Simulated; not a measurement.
# Charge state −1 of Sc_Al in AlH3 (Fd-3m), part 2 of 2

How does the lattice of AlH3 (Fd-3m) respond to Sc_Al at charge −1, and which states lie at the filling edge? The model is a cell of 64 host atoms with 1 Al taken out and 1 Sc put in.

Plane-wave PAW DFT, PBEsol and r2SCAN; relaxation and single points of a defect supercell at fixed charge in a uniform background.

So far: The structure; Geometry, PBEsol.

## Step 2: Geometry, PBEsol (continued)

Level of this step: plane-wave PAW DFT, PBEsol; relaxation of all atoms of a defect supercell at fixed charge in a uniform background.

The steps of the relaxation:

```
step  energy less that of the first step (eV)  largest force component (eV/Å)
   1                                   0.0000                          2.2443
   2                                  -1.8019                          0.4234
   3                                  -1.9495                          0.0551
   4                                  -1.9547                          0.0356
   5                                  -1.9559                          0.0214
   6                                  -1.9573                          0.0146
   7                                  -1.9586                          0.0187
   8                                  -1.9608                          0.0278
   9                                  -1.9637                          0.0293
  10                                  -1.9652                          0.1164
  11                                  -1.9719                          0.0615
  12                                  -1.9801                          0.0386
  13                                  -2.0001                          0.1031
  14                                  -2.0336                          0.1011
  15                                  -2.0532                          0.1501
  16                                  -2.0488                          0.0809
  17                                  -2.0606                          0.0199
```

Relaxation step 16 was tried and not accepted.

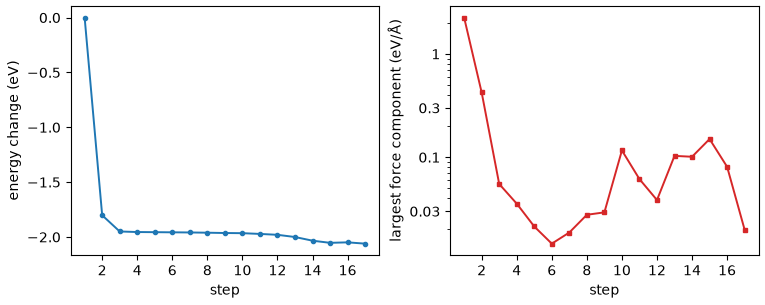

Energy and largest force along the relaxation.

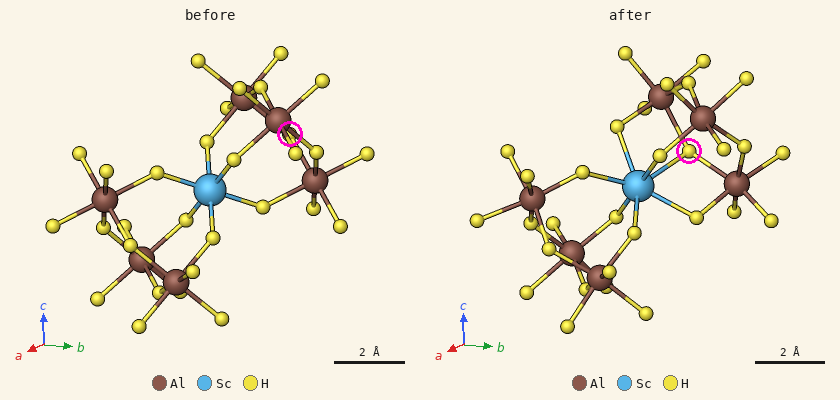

Before and after: the atoms that start within 5 Å of the centre. H34, which moves most, is ringed if it is among them.

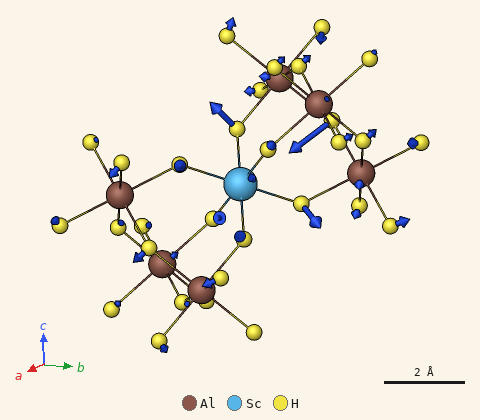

Displacements in the relaxation from the typed sites near the centre, exaggerated, the mean shift taken out; the longest in the cell stands for 0.93 Å.

The atoms that moved most (Å, from the sites as typed, ahead of the random displacement, the mean shift of all atoms taken out):

```csv
atom,dx,dy,dz,length
H34,0.712,-0.422,-0.423,0.930
H20,0.352,0.508,-0.269,0.674
H27,0.347,-0.284,0.475,0.653
H63,-0.402,-0.033,-0.066,0.409
H43,0.253,0.139,0.035,0.291
H59,0.068,-0.200,-0.196,0.289
H58,-0.046,0.263,0.104,0.287
H51,0.254,0.036,0.121,0.284
```

The largest force component ends at 0.0199 eV/Å, within the tolerance of 0.02 eV/Å. The energy fell by 2.06 eV, counted from the randomly displaced start.

Neighbours of Sc3 at the end:

```csv
atom,distance (Å)
H63,1.932
H20,1.950
H40,1.950
H27,1.951
H51,1.967
H43,1.968
H34,2.237
Al6,2.978
Al9,2.979
```

## Step 3: Single point on the relaxed structure

Defect states can disperse in a cell of this size, so the energy is taken again at a 2×2×2 shifted mesh, on the relaxed structure. This run also reports how far each state near the gap is spread, and the spin density at the nuclei.

The sampling is now a 2×2×2 shifted mesh.

Input file qm1_M1.point/input.yaml:

```yaml
crystal:
  checkpoint: "../qm1_M1.relax.run"
  host: checkpoint
total_charge: -1
basis:
  ecutwfc: 420
  xc_grid: 2
hamiltonian:
  xc: pbesol
kpoints:
  mp_grid: { grid: [2, 2, 2], shift: [0.5, 0.5, 0.5] }
magnetization:
  spin_polarized: true
  initial_magnetization: 1
  spin_locking: { lock_magnetization: hard }
scf:
  occupations: { method: fermi_dirac, width: 0.01 }
  max_iter: 60
output:
  forces: true
  eigenvalues: true
  charged_corrections:
    epsilon: 3.61
    static_epsilon: 7.73
    defect_position: [0.625, 0.375, 0.375]
  eigenstates: { localisation: true }
  populations: true
  efg: {}
  band_densities: [{ bands: [v1, v1] }, { bands: [c1, c1] }]
  write_density: true
  write_potential: true
  volumetric_format: npy
checkpoint:
  read: "../qm1_M1.relax.run"
  write: "../qm1_M1.point.run"
  compress: false
  write_wavefunctions: false
  write_every: 100000
```

Command:

```sh
> dft run input.yaml --threads 4 --pin off --max-ram 7536MiB --backend cpu --events-out ev --progress --plain --runs-dir out
```

Numbers of over 12 decimals in the logs are rounded to 6 here.

Log:

```text
[...]
crystal.checkpoint: the structure is that of <dir>, a `relax` run, at its step 17: its result, under pbesol at a charge of -1 e; 64 atoms read, 1 with a starting moment; crystal.structure_sha256 for this input is
[...]
Crystal: 64 atoms, lattice volume = 734.122 Å³
Basis set: ecut = 420 eV, 14363 PW (Γ), exchange–correlation on 128×128×128 points (8 copies of the dense FFT grid, shifted against one another)
Bands: 117, of which v1, the nominal top of the filled ones, is band 53 counted from 1 (52 counted from 0)
Symmetry: 1 space group operations
[...]
k-points: 4 of 8 (time reversal used)
[...]
Stability of the state it starts from, as read at its close in the collinear treatment: not read negative (Ritz values of 1 − χ₀K, real part plus size of imaginary part, from 0.83 to 1.2, by its mixing steps under no symmetry); [...]
Starting moments: Σ|m| = 1 μB on 1 of 64 sites; this step starts from the density that it was given
[...]
iter 1 solved again at ethr=3.19e-6 eV; its pass at ethr=3.10e-3 eV (dr2=3.35e-3 eV) is discarded
[...]
SCF iter   7: F=-10728.402746 eV  HF=-10728.402746 eV  |F-HF|=3.79e-9  |Δ(HF+E_count)|=   3.04e-8  Δρ=2.10e-7 (↑2.10e-7 ↓1.92e-7)  dr2=2.72e-9  dr2_m=2.55e-11  M=1.000 μB ∫|m|=1.108 μB  ethr=3.66e-11  ⟨swp⟩=7.6  Hψ=3740  notcnv=0
SCF 1 converged in 7 iterations: F = -10728.402746 eV  dr2 = 2.72e-9
[...]
WARN: The input density's exchange-correlation potential varies sharply where the density is thin. Do not read a vacuum level from v_tot or v_xc, or from such a field of the output density. [...]
SCF converged after 7 iterations
[...]
Magnetization: 1.0000 μB (53.0000 up, 52.0000 down)
Absolute magnetization: 1.1062 μB (∫|ρ↑−ρ↓|, with the PAW one-centre terms)
[...]
Per-site moments (μB) at R_I (Å): [(0.000773523, 0.707592), (0.000783914, 0.707836), (0.275635, 0.797137), [... 61 left out ...]
Free energy (F): -10728.402746 eV
[...]
Internal energy: -10728.402746 eV  (E = F + TS)
E sigma→0 (E₀):  -10728.402746 eV
Fermi energy:    2.771119 (↑ 2.773080, ↓ 1.379491) eV
[...]
--- Forces (eV/Å), atoms counted from 1 ---
  atom   1  Al     0.01781340     0.00316123    -0.00928481
  atom   2  Al     0.02255889    -0.01135214     0.00075201
  atom   3  Sc     0.02985557     0.01792643     0.03972559
  [... 5 atoms left out ...]
  atom   9  Al     0.00741568     0.02915013    -0.00139958
  [... 5 atoms left out ...]
  atom  15  Al     0.02177546    -0.02343600    -0.02224241
  [... 4 atoms left out ...]
  atom  20  H     -0.00354622    -0.01879981    -0.00113758
  [... 6 atoms left out ...]
  atom  27  H     -0.00206034     0.00496685    -0.01742214
  [... 6 atoms left out ...]
  atom  34  H      0.00045281     0.01599222     0.00145443
  [... 5 atoms left out ...]
  atom  40  H     -0.01350077     0.00944796     0.00634275
  [... 2 atoms left out ...]
  atom  43  H     -0.01541539    -0.01158132     0.00348430
  [... 7 atoms left out ...]
  atom  51  H     -0.02097790     0.00379008    -0.01169751
  [... 11 atoms left out ...]
  atom  63  H     -0.00992718     0.00091022    -0.00617544
  [... 1 atom left out ...]
  max |Σ_I F_I| component: 6.67e-6 eV/Å
--- PAW observables at the nuclei: V_zz in 10²¹ V/m², potentials from the cell's mean, atoms counted from 1 ---
  [... 4 lines on atoms farther from the defect left out ...]
  atom   3  Sc V_zz =    -1.828020   η = 0.4666   by run symmetry: allowed
            electrostatic potential = -2361.606527 V   contact ρ = 48424.850195 e/Å³   contact ρ_s (e/Å³): all electrons -0.286797, valence +0.192959
  [... 10 lines on atoms farther from the defect left out ...]
  atom   9  Al V_zz =    -1.661998   η = 0.2611   by run symmetry: allowed
[...]
atom  15  Al V_zz =    -1.357794   η = 0.1445   by run symmetry: allowed
[...]
atom  20  H  V_zz =    +0.776742   η = 0.5397   by run symmetry: allowed
[...]
atom  27  H  V_zz =    +0.774784   η = 0.5402   by run symmetry: allowed
[...]
atom  34  H  V_zz =    +0.869538   η = 0.3211   by run symmetry: allowed
[...]
atom  40  H  V_zz =    +0.916460   η = 0.2896   by run symmetry: allowed
[...]
atom  43  H  V_zz =    +1.040790   η = 0.2220   by run symmetry: allowed
[...]
atom  51  H  V_zz =    +1.043935   η = 0.2158   by run symmetry: allowed
[...]
atom  63  H  V_zz =    +0.858830   η = 0.3221   by run symmetry: allowed
[...]
--- Charged-cell corrections in eV (Makov–Payne, q = -1.000 e, ε = 3.610 of the electrons, 7.730 with the ions) ---
[...]
E_corr1          = +0.627283  (monopole, q²α_M/2εL)
  F Makov-Payne    = n/a  (the rows are of the electrons' constant alone; dft place-levels tells what screens the charge)
[...]
--- Band table (eV; the first three rows and the last of 8) ---
[...]
[... further k-points left out ...]
--- Löwdin populations: 64 sites ---
  site symbol       q [e]    m [muB]
     0     Al      2.3462     0.0068
     1     Al      2.3458     0.0068
     2     Sc     10.2484     0.7275
  [... 5 atoms left out ...]
     8     Al      2.4047     0.0066
  [... 5 atoms left out ...]
    14     Al      2.4208     0.0329
  [... 4 atoms left out ...]
    19      H      1.2051    -0.0045
  [... 6 atoms left out ...]
    26      H      1.2051    -0.0048
  [... 6 atoms left out ...]
    33      H      1.1891     0.0004
  [... 5 atoms left out ...]
    39      H      1.2124     0.0030
  [... 2 atoms left out ...]
    42      H      1.2167    -0.0012
  [... 7 atoms left out ...]
    50      H      1.2170    -0.0008
  [... 11 atoms left out ...]
    62      H      1.2317     0.0076
  [... 1 atom left out ...]
  spilling = 0.012770 (of n_electrons = 105.000000)
--- Band densities, each state counted as filled ---
  window                                       electrons  max residual (eV)  cut levels
  bands: [v1, v1]                    1.000000 + 1.000000             4.5e-4           0
  bands: [c1, c1]                    1.000000 + 1.000000             3.7e-4           0
```

It took 50 s on 4 threads of Arm Neoverse V1, shared host; peak memory 2.1 GiB; 3.2 min of CPU time.

Reading the cycles: dr2 is the Hartree energy of the density residual (eV), the measure of convergence; HF is the Harris–Foulkes estimate of the energy, which meets the free energy F at convergence.

Under PBEsol at a 2×2×2 shifted mesh the largest force component on this structure is 0.04 eV/Å.

From eigenstates.tsv, first k-point; energies on the run's zero. The participation number counts the atoms that a state is spread over, of 64; bands count from 0.

| spin | band | energy (eV) | occupation | participation | largest share on | share |
| --- | --- | --- | --- | --- | --- | --- |
| down | 46 | -1.073 | 1.00 | 35.7 | H43 | 0.06 |
| down | 47 | -0.844 | 1.00 | 35.2 | H32 | 0.05 |
| down | 48 | -0.804 | 1.00 | 42.5 | H59 | 0.05 |
| down | 49 | -0.673 | 1.00 | 34.2 | H43 | 0.06 |
| down | 50 | -0.416 | 1.00 | 38.8 | H25 | 0.04 |
| down | 51 | -0.368 | 1.00 | 35.9 | H64 | 0.06 |
| down | 52 | 3.170 | 0.00 | 10.8 | Sc3 | 0.27 |
| down | 53 | 3.276 | 0.00 | 21.5 | Sc3 | 0.18 |
| down | 54 | 3.447 | 0.00 | 45.3 | Sc3 | 0.08 |
| down | 55 | 3.463 | 0.00 | 12.3 | Sc3 | 0.26 |
| down | 56 | 3.484 | 0.00 | 41.2 | Sc3 | 0.07 |
| up | 47 | -0.859 | 1.00 | 35.6 | H32 | 0.05 |
| up | 48 | -0.829 | 1.00 | 42.7 | H59 | 0.05 |
| up | 49 | -0.695 | 1.00 | 34.9 | H51 | 0.05 |
| up | 50 | -0.430 | 1.00 | 38.8 | H25 | 0.04 |
| up | 51 | -0.388 | 1.00 | 36.6 | H64 | 0.06 |
| up | 52 | 2.471 | 1.00 | 5.3 | Sc3 | 0.41 |
| up | 53 | 3.133 | 0.00 | 5.9 | Sc3 | 0.39 |
| up | 54 | 3.373 | 0.00 | 39.5 | Sc3 | 0.10 |
| up | 55 | 3.378 | 0.00 | 39.2 | Sc3 | 0.10 |
| up | 56 | 3.437 | 0.00 | 43.2 | Al16 | 0.06 |
| up | 57 | 3.697 | 0.00 | 39.6 | Al1 | 0.06 |

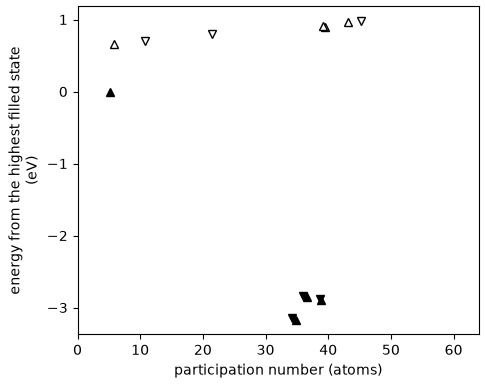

States next to the filling edge at the first k-point: energy against spread. Filled marks are occupied, open marks empty; triangles up and down are the spins.

Under PBEsol at the first k-point of a 2×2×2 shifted mesh, the highest filled state is spin up, spread over 5 of 64 atoms, and the lowest empty one, 0.66 eV above it, is spin up, spread over 6 of 64 atoms.

Löwdin populations of the atoms near the centre, and their excess over far atoms of the same element, which can also hold differences between inequivalent host sites (the log counts sites from 0):

```csv
atom,distance from the centre (Å),electrons,excess
Sc3,0.18,10.248,-
H43,1.82,1.217,0.010
H51,1.84,1.217,0.010
H40,1.93,1.212,0.005
H63,1.97,1.232,0.025
H27,2.01,1.205,-0.002
H20,2.04,1.205,-0.002
H34,2.41,1.189,-0.018
```

The largest moments in the atoms' spheres: Sc3 0.28, H47 0.01, H55 0.01, H24 0.01, H32 0.01, H63 0.00 μB.

Isotropic hyperfine couplings from the contact spin densities (Fermi contact term with core polarisation, no dipolar part), the largest:

```
atom  isotope  distance from the centre (Å)  contact spin density (e/Å³)  A (MHz)
 Sc3     45Sc                          0.18                       -0.287    -46.2
Al15     27Al                          3.06                        0.154     26.6
 H47       1H                          3.31                       0.0322     21.3
 H55       1H                          3.27                       0.0318     21.1
 Al4     27Al                          6.30                        0.115     19.8
 H24       1H                          3.47                       0.0220     14.6
 H32       1H                          3.50                       0.0217     14.4
 Al2     27Al                          6.25                       0.0794     13.7
 Al1     27Al                          6.25                       0.0780     13.5
 H27       1H                          2.01                      -0.0160    -10.6
```

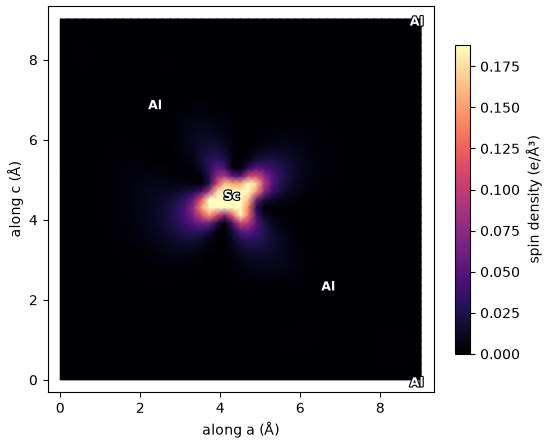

Spin density in the ac plane at fractional y = 0.375, through the centre, with atoms of Al and Sc within 0.45 Å of it.

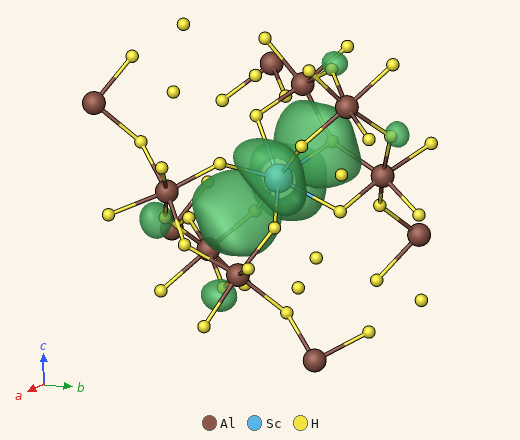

Surface of spin density = 0.0071 e/Å³, which holds about 70 % of the integral of its size. Atoms within 5.5 Å of the centre are drawn. Bonds to atoms that aren't drawn are left out.

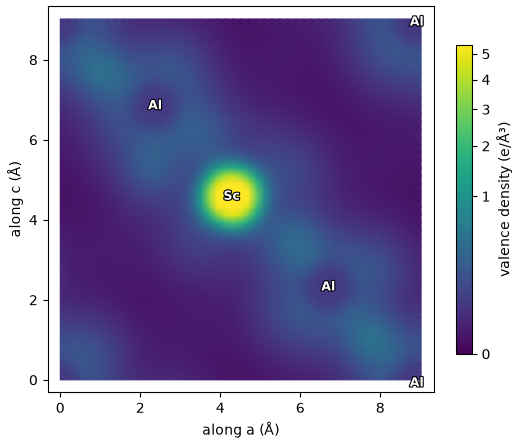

Valence density in the ac plane at fractional y = 0.375, through the centre, with atoms of Al and Sc within 0.45 Å of it. It is the smooth field of the valence electrons, not physical close to the nuclei. The colour scale is stretched toward low values.

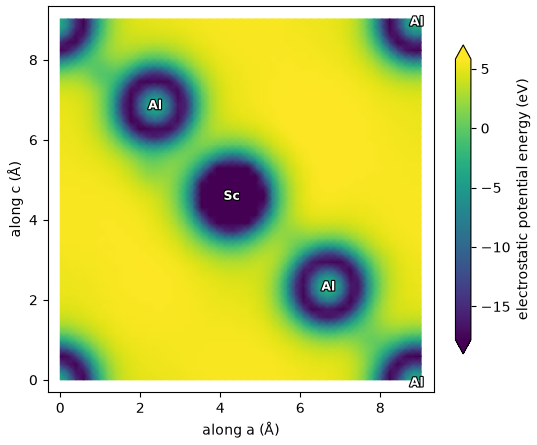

Electrostatic potential energy in the ac plane at fractional y = 0.375, through the centre, with atoms of Al and Sc within 0.45 Å of it. With pseudopotentials it is smooth inside the atoms' cores, unlike the true potential.

## Step 4: Single point on the relaxed structure, r2SCAN

r2SCAN on the same structure is run to see how far the result rests on the functional, though not on the errors that semilocal functionals share; the sampling changes too, to one point at (¼, ¼, ¼), so differences hold both changes.

The sampling is now one point at (¼, ¼, ¼).

Input file qm1_M1.r2scan/input.yaml:

```yaml
crystal:
  checkpoint: "../qm1_M1.relax.run"
  host: checkpoint
total_charge: -1
basis:
  ecutwfc: 500
  xc_grid: 2
hamiltonian:
  xc: r2scan
kpoints:
  mp_grid: { grid: [1, 1, 1], shift: [0.25, 0.25, 0.25] }
magnetization:
  spin_polarized: true
  initial_magnetization: 1
  spin_locking: { lock_magnetization: hard }
scf:
  occupations: { method: fermi_dirac, width: 0.01 }
  max_iter: 60
output:
  forces: true
  eigenvalues: true
  charged_corrections:
    epsilon: 3.61
    static_epsilon: 7.73
    defect_position: [0.625, 0.375, 0.375]
checkpoint:
  write: "../qm1_M1.r2scan.run"
  compress: false
  write_wavefunctions: false
  write_every: 100000
```

Log:

```text
[...]
Warning: This run holds its total moment fixed (magnetization.spin_locking.lock_magnetization: hard) and mixes its density by anderson or broyden (scf.mixing.algorithm, typed or taken by auto). [...]
[...]
Crystal: 64 atoms, lattice volume = 734.122 Å³
Basis set: ecut = 500 eV, 18805 PW (Γ), exchange–correlation on 144×144×144 points (8 copies of the dense FFT grid, shifted against one another)
Bands: 117, of which v1, the nominal top of the filled ones, is band 53 counted from 1 (52 counted from 0)
Symmetry: 1 space group operations
[...]
k-points: 1
[...]
Starting moments: Σ|m| = 1 μB on 1 of 64 sites
[...]
atom   2  Al    -0.02468926    -0.00875662    -0.00931846
  atom   3  Sc     0.20767239    -0.06307417    -0.04590248
  [... 5 atoms left out ...]
  atom   9  Al     0.05673046    -0.05016867     0.03591889
  [... 5 atoms left out ...]
  atom  15  Al    -0.04943710    -0.03207619    -0.03163405
  [... 4 atoms left out ...]
  atom  20  H     -0.18859896     0.07343133     0.07013079
  [... 6 atoms left out ...]
  atom  27  H     -0.18601341     0.07745970     0.07673668
  [... 6 atoms left out ...]
  atom  34  H     -0.06087973     0.09076388     0.07750444
  [... 5 atoms left out ...]
  atom  40  H     -0.15482823     0.15184194     0.15226674
  [... 2 atoms left out ...]
  atom  43  H      0.12832265    -0.22004734    -0.09334616
  [... 7 atoms left out ...]
  atom  51  H      0.12165079    -0.09406296    -0.21773790
  [... 11 atoms left out ...]
  atom  63  H      0.06941885    -0.05942870    -0.06475980
  [... 1 atom left out ...]
  max |Σ_I F_I| component: 2.67e-3 eV/Å
[...]
E_corr1          = +0.627283  (monopole, q²α_M/2εL)
[...]
--- Band table (eV) ---
[...]
[key lines of the parts left out:]
SCF converged after 14 iterations
Magnetization: 1.0000 μB (53.0000 up, 52.0000 down)
Free energy (F): -11013.883548 eV
Fermi energy:    2.957351 (↑ 2.957359, ↓ 1.426902) eV
```

Wall time 35 s (4 threads); peak memory 1.8 GiB.

Under r2SCAN at one point at (¼, ¼, ¼) the largest force component on this structure is 0.22 eV/Å, so it isn't at rest in these settings. Filled and empty levels lie 1.12 eV apart, against 0.66 eV under PBEsol at the same k-points.

The largest moments in the atoms' spheres: Sc3 0.30, H47 0.01, H55 0.01, H24 0.01, H32 0.01, H27 0.00 μB.

## Step 5: Outcome

| Item | Value |
| --- | --- |
| charge | −1 |
| total moment | 1.00 μB, locked in the input |
| energy gained in the first finished relaxation of this state as set up | 2.06 eV, from the randomly displaced start |
| largest displacement from the ideal sites (PBEsol) | 0.93 Å |
| neighbours of Sc3 (PBEsol) | H 1.93, H 1.95, H 1.95, H 1.95, H 1.97, H 1.97 Å |
| move of Sc3 off its site | 0.17 Å |
| highest filled state at the first k-point | spin up, spread over 5 of 64 atoms |
| lowest empty state at the first k-point | 0.66 eV above it, spin up, spread over 6 of 64 atoms |
| largest contact hyperfine coupling | -46 MHz (45Sc, Sc3) |

At charge −1 the cell relaxes by 2.06 eV from its start (a figure that depends in part on that start) in its first finished relaxation; after the last one (PBEsol) atoms stand up to 0.93 Å from the ideal sites; at the first k-point the highest filled state is spread over 5 of 64 atoms and the lowest empty one lies 0.66 eV above it. The energy fell by 2.061 eV from the randomly displaced start; against the sites as typed, H34 ends farthest off, by 0.93 Å, once the mean shift is taken out. What this leaves open: PBEsol makes the gap too small and tends to spread out bound carriers.

[Logs are printed without paths, hosts, clocks, repeated set-up lines and the standing remarks that a program may print on its own settings, such as how far it seeks lower states.]

[Hosts, paths, dates, database ids (printed as entryN), source tags and the programs' standing remarks are cut or masked in the printed files.]

[A defect's name tells the site on which it was built; relaxed atoms can leave that site.]

[For some hosts the program warned that the k-mesh of the response run may be too coarse for force constants and the static dielectric constant; such warnings are not shown here.]
